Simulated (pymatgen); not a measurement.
# Powder pattern of LaPt₄Ge₁₂

LaPt₄Ge₁₂ in the cubic space group Im3̄, with a = 8.658 Å (computed by DFT). What is shown is a simulation from the crystal structure: neutrons of 1.225 Å, from 0° to 50°, kinematic theory, the atoms at rest. Lines under 0.5 % of the strongest are left out. Each line is drawn as a peak 0.20° wide.

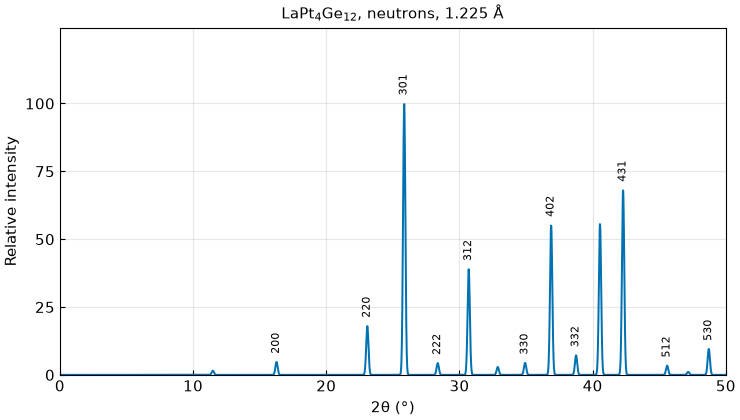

The highest line, (301), stands at 2θ = 25.85° (d = 2.738 Å). The next strongest, (431) at 42.29°, reaches 68 % of it. For every line h + k + l is even: the cell is body-centred, and the other reflections cancel. The first line, (110) at 11.48°, comes from the widest-spaced planes that reflect noticeably, 6.122 Å apart.

The nine strongest lines:

| 2θ (°) | d (Å) | hkl | planes | relative intensity |
| --- | --- | --- | --- | --- |
| 16.27 | 4.329 | 200 | 6 | 5 |
| 23.08 | 3.061 | 220 | 12 | 18 |
| 25.85 | 2.738 | 301 | 24 | 100 |
| 30.70 | 2.314 | 312 | 48 | 39 |
| 36.89 | 1.936 | 402 | 24 | 55 |
| 38.76 | 1.846 | 332 | 24 | 7 |
| 40.55 | 1.767 | 422 | 24 | 56 |
| 42.29 | 1.698 | 431 | 72 | 68 |
| 48.72 | 1.485 | 530 | 48 | 10 |

Measured cost: 2.2 s on 1 thread of Arm Neoverse N1, shared host (pymatgen, neutron powder pattern, LaGe12Pt4).
